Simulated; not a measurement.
SrMn$_{2}$As$_{2}$: geometry relaxation (part 1 of 3)

SrMn$_{2}$As$_{2}$ (P-3m1, 10 atoms in the cell), computed with DFT, PBE, plane waves, PAW, spin-polarised.

The structure derives from a Materials Project entry.

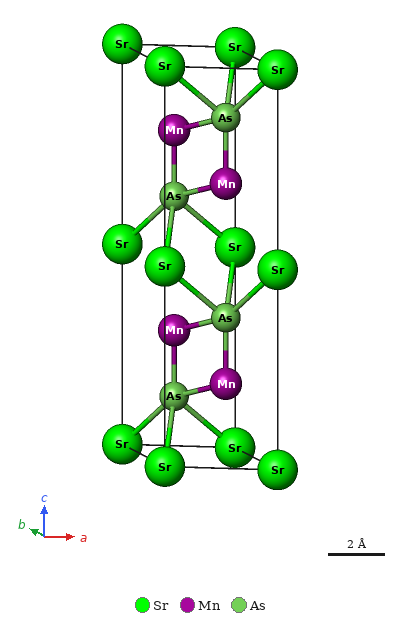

Figure 1. The input geometry (ball-and-stick view of the cell of the calculation, seen slightly off an axis). Near neighbours in the crystal (not all of them lie inside the picture): Sr has 6 As at 3.13 Å; Mn has 4 As at 2.42 to 2.48 Å; As has 4 Mn at 2.42 to 2.48 Å and 3 Sr at 3.13 Å.

**Input file**
```yaml
crystal:
  lattice:
    - [4.073807381, 0.0, 0.0]
    - [-2.0369036905, 3.5280206821, 0.0]
    - [0.0, 0.0, 14.662088791]
  atoms:
    - { symbol: Sr, position: [0.0, 0.0, 0.0] }
    - { symbol: Mn, position: [0.6666666667, 0.3333333333, 0.1939286165], spin: 3.65 }
    - { symbol: Mn, position: [0.3333333333, 0.6666666667, 0.3060713835], spin: -3.65 }
    - { symbol: As, position: [0.6666666667, 0.3333333333, 0.3589829231] }
    - { symbol: As, position: [0.3333333333, 0.6666666667, 0.1410170769] }
    - { symbol: Sr, position: [0.0, 0.0, 0.5] }
    - { symbol: Mn, position: [0.6666666667, 0.3333333333, 0.6939286165], spin: -3.65 }
    - { symbol: Mn, position: [0.3333333333, 0.6666666667, 0.8060713835], spin: 3.65 }
    - { symbol: As, position: [0.6666666667, 0.3333333333, 0.8589829231] }
    - { symbol: As, position: [0.3333333333, 0.6666666667, 0.6410170769] }
basis:
  ecutwfc: 300
  ecutrho_ratio: 4
kpoints:
  mp_grid: { grid: [6, 6, 2] }
hamiltonian:
  xc: pbe
scf:
  occupations: { method: gaussian, width: 0.05 }
  lower_state_search: "off"
output:
  forces: true
  stress: true
  eigenvalues: true
  populations: true
magnetization:
  spin_polarized: true
relax:
  f_tol: 0.01
  max_steps: 30
  cell: { stress_tol: 0.05 }
checkpoint:
  read: start.run
  write: ck
  compress: false
  write_wavefunctions: false
  write_every: 100000
```

Machine: 1 thread of AMD EPYC (Zen 5), 16 GiB of memory available, shared host.

Launched with:
```bash
dft run input.yaml --threads 1 --pin off --max-ram 2560MiB --backend cpu --events-out ev --progress --plain --runs-dir out
```

**Log**
```
Warning: basis.ecutwfc = 300 eV is below the records' recommended 420 eV, and the density's cutoff is lower with it unless basis.ecutrho_ratio is high enough to keep the records' density cutoff: compare with a run at a higher cutoff
Warning: basis.ecutrho_ratio = 4 (ecutrho = 1200 eV) is below the records' recommended 1680 eV
Warning: checkpoint.read: spin seed differs: saved b8dc51aa0265…, current ba81f0ef2754…; the loaded state replaces the seed-built initial guess (but the starting_ns of a DFT+U solve that opens without the state's occupation matrices), so the run may converge into the producing seed's basin, or, where the symmetry group that follows from this deck's starting moments and starting_ns does not hold the saved magnetisation, lose that magnetisation at its first build. Where atoms have moved since the state was saved, this difference can also decide whether moments are moved with them. A self-consistent run of this deck without the state starts from its starting moments and, under a DFT+U term, its starting_ns
Engine: dft, x86_64-unknown-linux-gnu
Pseudopotentials: kind: paw
Pseudopotential: Sr, paw, valence charge 10, recommended cutoff 420 eV (normal), Sr.paw
Pseudopotential: Mn, paw, valence charge 15, recommended cutoff 420 eV (normal), Mn.paw
Pseudopotential: As, paw, valence charge 15, recommended cutoff 420 eV (normal), As.paw
Functional definition: PBE
  parameter kappa = 0.804
  parameter beta = 0.06672455060314922
  exchange = pbe_x(kappa = kappa, mu = beta*pi^2/3)
  correlation = pbe_c(beta = beta)
Crystal: 10 atoms, lattice volume = 210.731 Å³
Basis set: ecut = 300 eV, 2489 PW (Γ), exchange–correlation on 48×48×180 points (8 copies of the dense FFT grid, shifted against one another)
Bands: 93, of which v1, the nominal top of the filled ones, is band 70 counted from 1 (69 counted from 0)
Symmetry: 12 space group operations
Space group: P-3m1 (ITA 164), of the structure as read, at distance tolerance 6.0e-5 Å
Magnetic group: BNS 164.90 (UNI 1320), of the structure as read, at distance tolerance 6.0e-5 Å
k-points: 14 of 72
Non-local potential: Sr, projectors of the file, l = 0: 3, l = 1: 2, l = 2: 2
Non-local potential: Mn, projectors of the file, l = 0: 3, l = 1: 2, l = 2: 3, l = 3: 1
Non-local potential: As, projectors of the file, l = 0: 2, l = 1: 2, l = 2: 3, l = 3: 1
PAW form: soft (Blöchl's): semilocal exchange-correlation on the pseudo side does not see the compensation charge
PAW one-centre angular grid: Sr, 110 points (default); XC on 64 Gauss nodes
PAW one-centre angular grid: Mn, 590 points (default); XC on 64 Gauss nodes
PAW one-centre angular grid: As, 590 points (default); XC on 64 Gauss nodes
Initial density: read from a saved state, or passed on in memory by an earlier SCF of this step, an earlier step, the calling program or the single point that the run made first
Starting moments: Σ|m| = 14.6 μB on 4 of 10 sites; this step starts from the density that it was given
Initial wavefunctions: pseudopotential atomic-orbital guess
Functional: x = pbe(κ = 0.804, μ = 0.2195149727645171), c = pbe(β = 0.06672455060314922)
the translation (0, 0, 0.5) carries every atom to within crystal.symmetry.tolerance of an atom of its element with the starting moment reversed, but both spin channels are solved: the run starts from a saved state that isn't shown to keep it, or this solve from the single point that its walk made first
iter 1 solved again at ethr=1.98e-5 eV; its pass at ethr=3.10e-3 eV (dr2=2.77e-2 eV) is discarded
SCF iter   1: F=—  HF=-42112.865554 eV  |F-HF|=—  |Δ(HF+E_count)|=         —  Δρ=6.83e-4 (↑6.83e-4 ↓6.83e-4)  dr2=4.32e-3  dr2_m=5.60e-4  M=0.000 μB ∫|m|=15.372 μB  β_m=0.30  ethr=1.98e-5  ⟨swp⟩=3.6  Hψ=14966  notcnv=0  defer=1
preconditioner: auto → Resta (q_TF=auto, 2.549 Å⁻¹)  ε∞=5.5  [insulator: Δε(μ)=0.087 eV  Ē_g=9.611 eV  σ=0.050 eV  W_gap=0.67  n_scr=64 (ndim 8)  ℏωp=20.5 eV  f_vac=0.005  D(μ)=4.43/eV (n_scr^D=26)  ε∞_Penn≈5.5]
spin=Collinear: Resta preconditioning applied to the charge; magnetization (m = ρ↑ − ρ↓) channel mixes plain (no charge-response kernel on spin).
SCF iter   2: F=—  HF=-42112.865643 eV  |F-HF|=—  |Δ(HF+E_count)|=   8.83e-5  Δρ=4.98e-4 (↑4.98e-4 ↓4.98e-4)  dr2=1.07e-3  dr2_m=3.46e-4  M=0.000 μB ∫|m|=15.385 μB  β_m=0.40  ethr=3.08e-6  ⟨swp⟩=1.3  Hψ=2635  notcnv=0  defer=1
SCF iter   3: F=—  HF=-42112.865927 eV  |F-HF|=—  |Δ(HF+E_count)|=   2.85e-4  Δρ=3.46e-4 (↑3.46e-4 ↓3.46e-4)  dr2=5.61e-4  dr2_m=1.77e-4  M=0.000 μB ∫|m|=15.392 μB  β_m=0.37  ethr=7.64e-7  ⟨swp⟩=2.0  Hψ=3212  notcnv=0  defer=2
SCF iter   4: F=—  HF=-42112.866169 eV  |F-HF|=—  |Δ(HF+E_count)|=   2.41e-4  Δρ=1.69e-4 (↑1.69e-4 ↓1.68e-4)  dr2=1.04e-4  dr2_m=3.88e-5  M=-0.000 μB ∫|m|=15.406 μB  β_m=0.60  ethr=4.01e-7  ⟨swp⟩=2.0  Hψ=3166  notcnv=0  defer=2
SCF iter   5: F=—  HF=-42112.866256 eV  |F-HF|=—  |Δ(HF+E_count)|=   8.71e-5  Δρ=2.61e-5 (↑2.61e-5 ↓2.50e-5)  dr2=4.04e-6  dr2_m=3.66e-7  M=0.000 μB ∫|m|=15.416 μB  β_m=0.71  ethr=7.43e-8  ⟨swp⟩=2.0  Hψ=3462  notcnv=0  defer=2
SCF iter   6: F=—  HF=-42112.866238 eV  |F-HF|=—  |Δ(HF+E_count)|=   1.83e-5  Δρ=4.00e-5 (↑3.74e-5 ↓4.00e-5)  dr2=2.31e-5  dr2_m=1.03e-7  M=-0.001 μB ∫|m|=15.417 μB  β_m=0.71  ethr=2.89e-9  ⟨swp⟩=2.0  Hψ=3179  notcnv=0  defer=2
SCF iter   7: F=—  HF=-42112.866237 eV  |F-HF|=—  |Δ(HF+E_count)|=   7.10e-7  Δρ=1.74e-5 (↑1.74e-5 ↓1.54e-5)  dr2=4.06e-6  dr2_m=2.59e-8  M=0.000 μB ∫|m|=15.417 μB  β_m=0.69  ethr=2.89e-9  ⟨swp⟩=2.0  Hψ=3066  notcnv=0  defer=2
SCF iter   8: F=—  HF=-42112.866237 eV  |F-HF|=—  |Δ(HF+E_count)|=   4.95e-8  Δρ=5.03e-6 (↑5.03e-6 ↓3.19e-6)  dr2=2.18e-7  dr2_m=3.93e-9  M=0.000 μB ∫|m|=15.417 μB  β_m=0.84  ethr=2.89e-9  ⟨swp⟩=1.2  Hψ=2585  notcnv=0  defer=2
iter 9 did not close the SCF: its close was put off until two iterations running show no level that it waits for move by more than its bar (scf_convergence_deferred on its scf_iter line)
SCF iter   9: F=-42112.866237 eV  HF=-42112.866237 eV  |F-HF|=8.74e-9  |Δ(HF+E_count)|=   1.73e-8  Δρ=1.28e-6 (↑7.41e-7 ↓1.28e-6)  dr2=1.11e-8  dr2_m=2.38e-10  M=-0.000 μB ∫|m|=15.417 μB  β_m=0.77  ethr=7.14e-11  ⟨swp⟩=4.7  Hψ=7240  notcnv=0
iter 10 did not close the SCF: its close was put off until two iterations running show no level that it waits for move by more than its bar (scf_convergence_deferred on its scf_iter line)
SCF iter  10: F=-42112.866237 eV  HF=-42112.866237 eV  |F-HF|=7.48e-9  |Δ(HF+E_count)|=  4.44e-10  Δρ=1.04e-6 (↑1.04e-6 ↓8.29e-7)  dr2=7.90e-9  dr2_m=5.67e-11  M=0.000 μB ∫|m|=15.417 μB  β_m=0.60  ethr=7.91e-12  ⟨swp⟩=2.0  Hψ=6251  notcnv=0
SCF iter  11: F=-42112.866237 eV  HF=-42112.866237 eV  |F-HF|=1.41e-9  |Δ(HF+E_count)|=  5.68e-10  Δρ=4.69e-7 (↑4.69e-7 ↓3.45e-7)  dr2=1.56e-9  dr2_m=1.65e-11  M=0.000 μB ∫|m|=15.417 μB  ethr=5.64e-12  ⟨swp⟩=1.0  Hψ=5309  notcnv=0
SCF 1 converged in 11 iterations: F = -42112.866237 eV  dr2 = 1.56e-9
  greatest PAW one-centre occupation: 1.003 electrons in one spin orbital (limit 2), on the Mn atom at site 7 (counted from 0), in its partial waves of l = 1
relax step   1: F+E_penalty+E_count = -42112.86623698 eV  Δ(F+E_penalty+E_count) = +0.000e0 eV  max|allowed force component| = 3.278e-1 eV/Å  Δτ_max = 0.0000 Å  P = +4.058 GPa  Ω = 210.731 Å³  (11 SCF iters, dr2 threshold 1.00e-7 eV, accepted)
Crystal: 10 atoms, lattice volume = 220.938 Å³
Basis set: ecut = 300 eV, 2579 PW (Γ), exchange–correlation on 48×48×180 points (8 copies of the dense FFT grid, shifted against one another)
Initial density: handed on by an earlier stage of this run
Initial wavefunctions: those handed on with the density
the translation (0, 0, 0.5) carries every atom to within crystal.symmetry.tolerance of an atom of its element with the starting moment reversed, but both spin channels are solved: the run starts from a saved state that isn't shown to keep it, or this solve from the single point that its walk made first
iter 1 solved again at ethr=2.33e-5 eV; its pass at ethr=3.10e-3 eV (dr2=3.26e-2 eV) is discarded
SCF iter   1: F=—  HF=-42112.576809 eV  |F-HF|=—  |Δ(HF+E_count)|=         —  Δρ=5.86e-3 (↑5.86e-3 ↓5.86e-3)  dr2=3.34e-2  dr2_m=6.49e-2  M=0.000 μB ∫|m|=15.936 μB  β_m=0.30  ethr=2.33e-5  ⟨swp⟩=2.5  Hψ=12450  notcnv=0
preconditioner: auto → Kerker (q_TF=auto, 2.529 Å⁻¹)  [metal: Δε(μ)=0.049 eV  Ē_g=9.478 eV  σ=0.050 eV  W_gap=0.49  n_scr=64 (ndim 8)  ℏωp=20.0 eV  f_vac=0.012  D(μ)=2.43/eV (n_scr^D=6)]
spin=Collinear: Kerker preconditioning applied to the charge; magnetization (m = ρ↑ − ρ↓) channel mixes plain (no charge-response kernel on spin).
SCF iter   2: F=—  HF=-42112.578686 eV  |F-HF|=—  |Δ(HF+E_count)|=   1.88e-3  Δρ=4.80e-3 (↑4.80e-3 ↓4.80e-3)  dr2=2.36e-2  dr2_m=4.32e-2  M=-0.000 μB ∫|m|=15.964 μB  β_m=0.65  ethr=2.33e-5  ⟨swp⟩=2.0  Hψ=3356  notcnv=0
SCF iter   3: F=—  HF=-42112.593006 eV  |F-HF|=—  |Δ(HF+E_count)|=   1.43e-2  Δρ=2.73e-3 (↑2.73e-3 ↓2.72e-3)  dr2=5.49e-2  dr2_m=3.30e-3  M=-0.000 μB ∫|m|=16.103 μB  β_m=0.57  ethr=1.69e-5  ⟨swp⟩=2.2  Hψ=5008  notcnv=0
SCF iter   4: F=—  HF=-42112.585918 eV  |F-HF|=—  |Δ(HF+E_count)|=   7.09e-3  Δρ=4.10e-4 (↑4.09e-4 ↓4.10e-4)  dr2=1.86e-3  dr2_m=7.59e-5  M=0.000 μB ∫|m|=16.126 μB  β_m=0.68  ethr=1.69e-5  ⟨swp⟩=2.0  Hψ=3818  notcnv=0
SCF iter   5: F=—  HF=-42112.585953 eV  |F-HF|=—  |Δ(HF+E_count)|=   3.50e-5  Δρ=1.89e-4 (↑1.89e-4 ↓1.89e-4)  dr2=4.92e-4  dr2_m=6.65e-6  M=-0.000 μB ∫|m|=16.127 μB  β_m=0.74  ethr=1.33e-6  ⟨swp⟩=1.0  Hψ=2604  notcnv=0
SCF iter   6: F=—  HF=-42112.585959 eV  |F-HF|=—  |Δ(HF+E_count)|=   6.32e-6  Δρ=1.76e-4 (↑1.76e-4 ↓1.44e-4)  dr2=3.18e-4  dr2_m=1.77e-6  M=0.001 μB ∫|m|=16.125 μB  β_m=0.75  ethr=3.51e-7  ⟨swp⟩=2.1  Hψ=3284  notcnv=0
SCF iter   7: F=—  HF=-42112.585965 eV  |F-HF|=—  |Δ(HF+E_count)|=   5.43e-6  Δρ=1.46e-4 (↑1.25e-4 ↓1.46e-4)  dr2=2.32e-4  dr2_m=9.95e-7  M=-0.001 μB ∫|m|=16.124 μB  β_m=0.72  ethr=2.27e-7  ⟨swp⟩=2.0  Hψ=2811  notcnv=0
SCF iter   8: F=—  HF=-42112.585957 eV  |F-HF|=—  |Δ(HF+E_count)|=   7.23e-6  Δρ=4.43e-5 (↑4.43e-5 ↓3.76e-5)  dr2=2.95e-5  dr2_m=9.92e-8  M=-0.000 μB ∫|m|=16.125 μB  β_m=0.80  ethr=1.65e-7  ⟨swp⟩=1.0  Hψ=2604  notcnv=0
SCF iter   9: F=—  HF=-42112.585959 eV  |F-HF|=—  |Δ(HF+E_count)|=   1.35e-6  Δρ=1.05e-5 (↑1.05e-5 ↓9.42e-6)  dr2=2.88e-6  dr2_m=1.05e-8  M=-0.000 μB ∫|m|=16.125 μB  β_m=0.90  ethr=2.11e-8  ⟨swp⟩=2.0  Hψ=2863  notcnv=0
SCF iter  10: F=-42112.585958 eV  HF=-42112.585959 eV  |F-HF|=6.15e-7  |Δ(HF+E_count)|=   1.88e-7  Δρ=7.15e-6 (↑6.89e-6 ↓7.15e-6)  dr2=7.25e-7  dr2_m=1.94e-9  M=0.000 μB ∫|m|=16.125 μB  ethr=7.14e-10  ⟨swp⟩=5.0  Hψ=8195  notcnv=0
SCF 2 converged in 10 iterations: F = -42112.585958 eV  dr2 = 7.25e-7
relax step   2: F+E_penalty+E_count = -42112.58595830 eV  Δ(F+E_penalty+E_count) = +2.803e-1 eV  max|allowed force component| = 2.916e-1 eV/Å  Δτ_max = 0.0127 Å  P = -1.507 GPa  Ω = 220.938 Å³  energy of the carried Pulay correction = -4.143e-1 eV  (10 SCF iters, dr2 threshold 1.00e-6 eV, accepted)
[... from here on the SCF iterations and repeated set-up lines of each step are left out, up to the last step ...]
SCF 3 converged in 9 iterations: F = -42112.754882 eV  dr2 = 9.17e-8
relax step   3: F+E_penalty+E_count = -42112.75488192 eV  Δ(F+E_penalty+E_count) = -1.689e-1 eV  max|allowed force component| = 1.374e-1 eV/Å  Δτ_max = 0.0217 Å  P = +0.154 GPa  Ω = 217.734 Å³  energy of the carried Pulay correction = -2.864e-1 eV  (9 SCF iters, dr2 threshold 1.00e-6 eV, accepted)
SCF 4 converged in 9 iterations: F = -42112.728987 eV  dr2 = 9.49e-8
relax step   4: F+E_penalty+E_count = -42112.72898737 eV  Δ(F+E_penalty+E_count) = +2.589e-2 eV  max|allowed force component| = 5.038e-2 eV/Å  Δτ_max = 0.0181 Å  P = -0.333 GPa  Ω = 218.547 Å³  energy of the carried Pulay correction = -3.190e-1 eV  (9 SCF iters, dr2 threshold 1.00e-6 eV, accepted)
SCF 5 converged in 10 iterations: F = -42112.760425 eV  dr2 = 1.52e-9
relax step   5: F+E_penalty+E_count = -42112.76042535 eV  Δ(F+E_penalty+E_count) = -3.144e-2 eV  max|allowed force component| = 2.050e-2 eV/Å  Δτ_max = 0.0105 Å  P = +0.025 GPa  Ω = 217.848 Å³  energy of the carried Pulay correction = -2.910e-1 eV  (10 SCF iters, dr2 threshold 1.00e-6 eV, accepted)
SCF 6 converged in 8 iterations: F = -42112.758095 eV  dr2 = 2.10e-8
relax step   6: F+E_penalty+E_count = -42112.75809502 eV  Δ(F+E_penalty+E_count) = +2.330e-3 eV  max|allowed force component| = 3.098e-3 eV/Å  Δτ_max = 0.0016 Å  P = -0.003 GPa  Ω = 217.909 Å³  energy of the carried Pulay correction = -2.934e-1 eV  (8 SCF iters, dr2 threshold 2.63e-8 eV, accepted)
SCF 7 converged in 13 iterations: F = -42113.101599 eV  dr2 = 1.94e-11
relax step   7: F+E_penalty+E_count = -42113.10159910 eV  Δ(F+E_penalty+E_count) = -3.435e-1 eV  max|allowed force component| = 1.588e-2 eV/Å  Δτ_max = 0.0000 Å  P = +1.872 GPa  Ω = 217.909 Å³  stress off target by 2.26e0 GPa  SCF on the basis re-selected at this cell (its energy is not comparable with the rows above)  (13 SCF iters)
SCF 8 converged in 8 iterations: F = -42112.995788 eV  dr2 = 2.69e-7
relax step   8: F+E_penalty+E_count = -42112.99578767 eV  Δ(F+E_penalty+E_count) = +1.058e-1 eV  max|allowed force component| = 5.733e-3 eV/Å  Δτ_max = 0.0080 Å  P = +0.674 GPa  Ω = 221.343 Å³  energy of the carried Pulay correction = -1.382e-1 eV  (8 SCF iters, dr2 threshold 1.00e-6 eV, accepted)
SCF 9 converged in 7 iterations: F = -42112.914766 eV  dr2 = 4.38e-7
relax step   9: F+E_penalty+E_count = -42112.91476553 eV  Δ(F+E_penalty+E_count) = +8.102e-2 eV  max|allowed force component| = 1.598e-2 eV/Å  Δτ_max = 0.0042 Å  P = -0.054 GPa  Ω = 223.375 Å³  energy of the carried Pulay correction = -2.234e-1 eV  (7 SCF iters, dr2 threshold 1.00e-6 eV, accepted)
SCF 10 converged in 7 iterations: F = -42112.920709 eV  dr2 = 8.62e-9
relax step  10: F+E_penalty+E_count = -42112.92070932 eV  Δ(F+E_penalty+E_count) = -5.944e-3 eV  max|allowed force component| = 2.868e-5 eV/Å  Δτ_max = 0.0020 Å  P = +0.000 GPa  Ω = 223.238 Å³  energy of the carried Pulay correction = -2.175e-1 eV  (7 SCF iters, dr2 threshold 3.41e-8 eV, accepted)
SCF 11 converged in 11 iterations: F = -42113.157483 eV  dr2 = 6.50e-11
relax step  11: F+E_penalty+E_count = -42113.15748333 eV  Δ(F+E_penalty+E_count) = -2.368e-1 eV  max|allowed force component| = 9.217e-3 eV/Å  Δτ_max = 0.0000 Å  P = +0.668 GPa  Ω = 223.238 Å³  stress off target by 8.75e-1 GPa  SCF on the basis re-selected at this cell (its energy is not comparable with the rows above)  (11 SCF iters)
SCF 12 converged in 9 iterations: F = -42113.089239 eV  dr2 = 1.17e-7
relax step  12: F+E_penalty+E_count = -42113.08923859 eV  Δ(F+E_penalty+E_count) = +6.824e-2 eV  max|allowed force component| = 1.286e-3 eV/Å  Δτ_max = 0.0049 Å  P = +0.118 GPa  Ω = 225.171 Å³  energy of the carried Pulay correction = -7.462e-2 eV  (9 SCF iters, dr2 threshold 1.00e-6 eV, accepted)
SCF 13 converged in 8 iterations: F = -42113.070459 eV  dr2 = 2.20e-8
relax step  13: F+E_penalty+E_count = -42113.07045899 eV  Δ(F+E_penalty+E_count) = +1.878e-2 eV  max|allowed force component| = 2.464e-3 eV/Å  Δτ_max = 0.0009 Å  P = -0.023 GPa  Ω = 225.647 Å³  energy of the carried Pulay correction = -9.355e-2 eV  (8 SCF iters, dr2 threshold 4.60e-8 eV, accepted)
SCF 14 converged in 11 iterations: F = -42113.164435 eV  dr2 = 7.43e-11
relax step  14: F+E_penalty+E_count = -42113.16443475 eV  Δ(F+E_penalty+E_count) = -9.398e-2 eV  max|allowed force component| = 1.953e-3 eV/Å  Δτ_max = 0.0000 Å  P = +0.147 GPa  Ω = 225.647 Å³  stress off target by 2.50e-1 GPa  SCF on the basis re-selected at this cell (its energy is not comparable with the rows above)  (11 SCF iters)
SCF 15 converged in 8 iterations: F = -42113.145048 eV  dr2 = 1.07e-8
relax step  15: F+E_penalty+E_count = -42113.14504759 eV  Δ(F+E_penalty+E_count) = +1.939e-2 eV  max|allowed force component| = 3.552e-3 eV/Å  Δτ_max = 0.0022 Å  P = +0.003 GPa  Ω = 226.185 Å³  energy of the carried Pulay correction = -1.997e-2 eV  (8 SCF iters, dr2 threshold 1.57e-7 eV, accepted)
SCF 16 converged in 7 iterations: F = -42113.144872 eV  dr2 = 2.82e-9
relax step  16: F+E_penalty+E_count = -42113.14487247 eV  Δ(F+E_penalty+E_count) = +1.751e-4 eV  max|allowed force component| = 3.043e-4 eV/Å  Δτ_max = 0.0006 Å  P = +0.000 GPa  Ω = 226.188 Å³  energy of the carried Pulay correction = -2.017e-2 eV  (7 SCF iters, dr2 threshold 9.68e-9 eV, accepted)
SCF 17 converged in 9 iterations: F = -42113.163452 eV  dr2 = 7.26e-11
```

The run behind this (10 atoms in its input) took 2.1 min of wall time on one thread of AMD EPYC 9R45 (Zen 5). The machine was shared, so the time is rough. The program was a development build.
